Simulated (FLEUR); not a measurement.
**Sn: 5 runs along one coordinate**

System: Sn (I4₁/amd, 2 atoms in the cell).
Method: Kohn-Sham DFT of a periodic cell, LDA, all-electron, no spin polarisation (FLEUR MaX-R8.1 (later development tree)).

The 5 runs differ only in the geometry, by an even scaling of the cell at fixed fractional positions. The structure derives from a Materials Project entry.

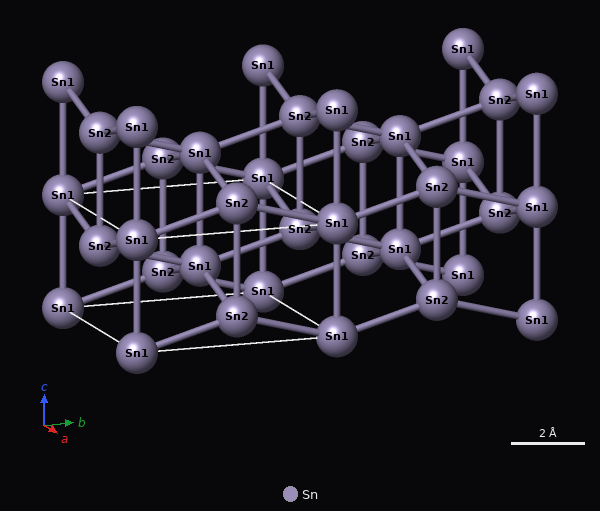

Figure 1. The structure of run 3 (ball-and-stick view of the cell 2 times as large as that of the calculation, set on its symmetry axes, repeated 1 × 2 × 2, seen slightly off an axis; atoms are numbered from 1 in the order of the input). An atom can appear more than once, as a periodic image.

**Input of run 3**
```
<?xml version="1.0" encoding="UTF-8" standalone="no"?>
<fleurInput fleurInputVersion="0.39">
   <comment>
      Sn                                                                                                  
   </comment>
   <calculationSetup>
      <cutoffs Kmax="4.1" Gmax="12.7" GmaxXC="12.7" numbands="0"/>
      <scfLoop itmax="60" minDistance="0.00001" maxIterBroyd="15" imix="Anderson" alpha="0.05" precondParam="0.0" spinf="2.0" sdNocoIR="T"/>
      <coreElectrons ctail="T" frcor="F" kcrel="0" coretail_lmax="0"/>
      <xcFunctional name="vwn" relativisticCorrections="F"/>
      <magnetism jspins="1"/>
      <soc l_soc="F" theta="0.0" phi="0.0" spav="F"/>
      <expertModes spex="0" secvar="F"/>
      <geometryOptimization l_f="F" forcealpha="1.0" forcemix="BFGS" epsdisp="0.00001" epsforce="0.00001"/>
      <ldaU l_linMix="F" mixParam="0.05" spinf="1.0"/>
   </calculationSetup>
   <cell>
      <bzIntegration valenceElectrons="44.0" mode="hist" fermiSmearingEnergy="0.00183747">
         <kPointListSelection listName="default-1"/>
         <!-- k-points included here -->
         <xi:include xmlns:xi="http://www.w3.org/2001/XInclude" href="kpts.xml"> </xi:include>
      </bzIntegration>
      <!-- symmetry operations included here -->
      <xi:include xmlns:xi="http://www.w3.org/2001/XInclude" href="sym.xml"> </xi:include>
      <bulkLattice scale="1.0000000000">
         <bravaisMatrix>
            <row-1>   -5.5560602283737479     5.5560602283737479     3.0222427495490689</row-1>
            <row-2>    5.5560602283737479    -5.5560602283737479     3.0222427495490689</row-2>
            <row-3>    5.5560602283737479     5.5560602283737479    -3.0222427495490689</row-3>
         </bravaisMatrix>
      </bulkLattice>
   </cell>
   <atomSpecies>
      <species name="Tin (Sn)" element="Sn" atomicNumber="50">
         <mtSphere radius="2.59" gridPoints="879" logIncrement="0.015"/>
         <atomicCutoffs lmax="10" lnonsphr="10"/>
         <electronConfig flipSpins="F">
            <coreConfig>(1s1/2) (2s1/2) (2p1/2) (2p3/2) (3s1/2) (3p1/2) (3p3/2) (3d3/2) (3d5/2)</coreConfig>
            <valenceConfig>(4s1/2) (4p1/2) (4p3/2) (5s1/2) (4d3/2) (4d5/2) (5p1/2) (5p3/2)</valenceConfig>
            <stateOccupation state="(5p1/2)" spinUp="0.333333" spinDown="0.333333"/>
            <stateOccupation state="(5p3/2)" spinUp="0.666667" spinDown="0.666667"/>
         </electronConfig>
         <energyParameters s="5" p="5" d="4" f="4"/>
         <lo type="SCLO" l="0" n="4" eDeriv="0"/>
         <lo type="SCLO" l="1" n="4" eDeriv="0"/>
         <lo type="SCLO" l="1" n="4" eDeriv="1"/>
         <lo type="SCLO" l="2" n="4" eDeriv="2"/>
         <lo type="SCLO" l="3" n="4" eDeriv="2"/>
      </species>
   </atomSpecies>
   <atomGroups>
      <atomGroup species="Tin (Sn)">
         <relPos label="                   1">1.000/8.000 -1.000/8.000 -1.000/4.000</relPos>
         <relPos label="                   2">-1.000/8.000 1.000/8.000 1.000/4.000</relPos>
         <force calculate="T" relaxXYZ="TTT"/>
      </atomGroup>
   </atomGroups>
   <output dos="F" band="F" slice="F">
      <checks vchk="F" cdinf="F"/>
      <bandDOS minEnergy="-.5*Htr" maxEnergy="0.5*Htr" sigma="0.015" storeEVData="T"/>
      <vacuumDOS vacdos="F" integ="F" star="F" nstars="0" locx1="0.0" locy1="0.0" locx2="0.0" locy2="0.0" nstm="0" tworkf="0.0"/>
      <unfoldingBand unfoldBand="F" supercellX="1" supercellY="1" supercellZ="1"/>
      <plotting iplot="0" polar="F">
         <plot TwoD="T" vec1="  1.0  0.0  0.0" vec2="  0.0  1.0  0.0" vec3="  0.0  0.0  1.0" zero="  0.0  0.0  0.0" file="plot"/>
      </plotting>
      <chargeDensitySlicing numkpt="0" minEigenval="0.0" maxEigenval="0.0" nnne="0" pallst="F"/>
      <specialOutput eonly="F"/>
      <moessbauerParams electricFieldGradient="T" isomerShift="T" coreHyperfine="T" valenceHyperfine="T"/>
      <magneticCircularDichroism mcd="F" energyLo="-10.0" energyUp="0.0"/>
   </output>
  <!-- We include the file relax.xml here to enable relaxations (see documentation) -->
  <xi:include xmlns:xi="http://www.w3.org/2001/XInclude" href="relax.xml"> <xi:fallback/> </xi:include>
</fleurInput>
```

Command:
```bash
inpgen -f crystal.txt -profile fastHighL; fleur_MPI
```

Run 4 has the same physical settings and fractional positions; its lattice vectors (Å) are:
```
  -2.978831    2.978831    1.620348
   2.978831   -2.978831    1.620348
   2.978831    2.978831   -1.620348
```

**Results, with one run withheld**

```csv
run,volume per atom (Å³),"free energy per atom, from the lowest run given (meV)"
1,25.991,0.00
2,26.544,0.64
3,27.650,13.56
4,28.756,?
5,29.309,55.95
```

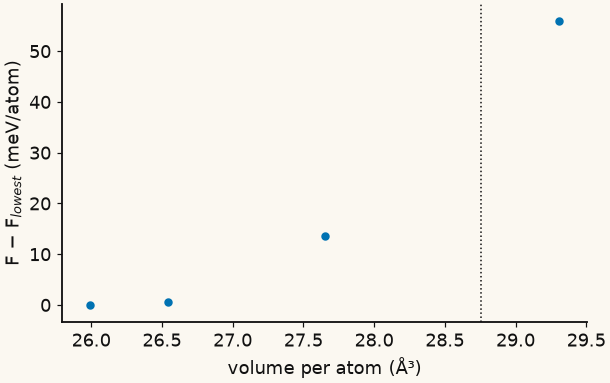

Figure 2. Free energy per atom of the runs given; the dotted line marks run 4.

Estimate the energy of run 4 from the others.

A quadratic polynomial in V^(−2/3) (the Birch–Murnaghan form), fitted to the 4 runs given, misses them by at most 0.05 meV per atom. With x = V^(−2/3) − 0.11023 Å⁻², it reads F = 8.3012 − 5312.9 x + 8.2517e+05 x² (meV per atom). At run 4 it gives 39.14 meV per atom, and the run itself gives 39.23. The fit has its minimum at 26.170 Å³ per atom, where V d²F/dV² gives 57.8 GPa. Cell shape and fractional positions are held, so this is the stiffness under even scaling; the relaxed bulk modulus wasn't computed.

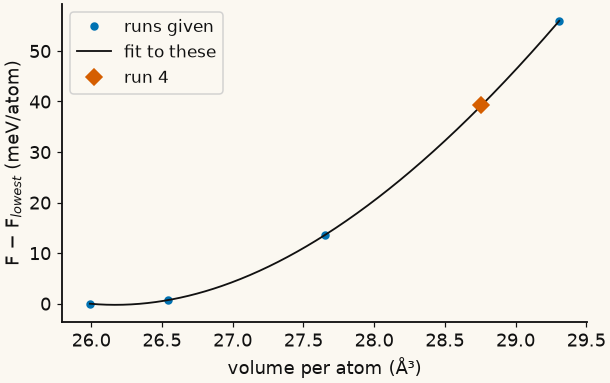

Figure 3. The fit and the withheld run.

**Output (run 4)**
```
Welcome to FLEUR        (www.flapw.de)
      MaX-Release 8.1          (www.max-centre.eu)

 ========== k-point set info ==========
 Selected k-point list: default-1
 k-point list type: mesh
 9 x 9 x 9
 Number of k points: 75

 ------------Calculation Setup---------------------------
 Number of MPI-tasks      :            1
 Number of PE/node        :            1
 Number of OMP-threads    :            1
 Most efficient MPI parallelization for:
           1           3           5          15          25          75
 Additional eigenvalue parallelization possible
 Number of basis functions:          534
 Approximate size of matrices (H+S) per k-point:         0.004 GB
 --------------------------------------------------------

 Iteration:     1   Distance:       4.54418542 me/bohr^3

 Iteration:     2   Distance:       4.24285251 me/bohr^3

 Iteration:     3   Distance:       1.56097589 me/bohr^3

 Iteration:     4   Distance:       0.12489515 me/bohr^3

 Iteration:     5   Distance:       0.11029044 me/bohr^3

 Iteration:     6   Distance:       0.01613851 me/bohr^3

 Iteration:     7   Distance:       0.00427585 me/bohr^3

 Iteration:     8   Distance:       0.00132314 me/bohr^3

 Iteration:     9   Distance:       0.00012748 me/bohr^3

 Iteration:    10   Distance:       0.00014039 me/bohr^3

 Iteration:    11   Distance:       0.00001902 me/bohr^3

 Iteration:    12   Distance:       0.00000127 me/bohr^3

 ********************************************************************
 Run finished successfully
 Stop message:
   all done
 ********************************************************************
```

Cost: 5 timed runs behind this (LDA equation of state; inputs of 2 atoms) needed 2.3 to 2.8 min of wall time each (median 2.6 min), on one thread of Intel Xeon at 2.5 GHz (Skylake/Cascade Lake). The hosts were shared, so the times are rough.
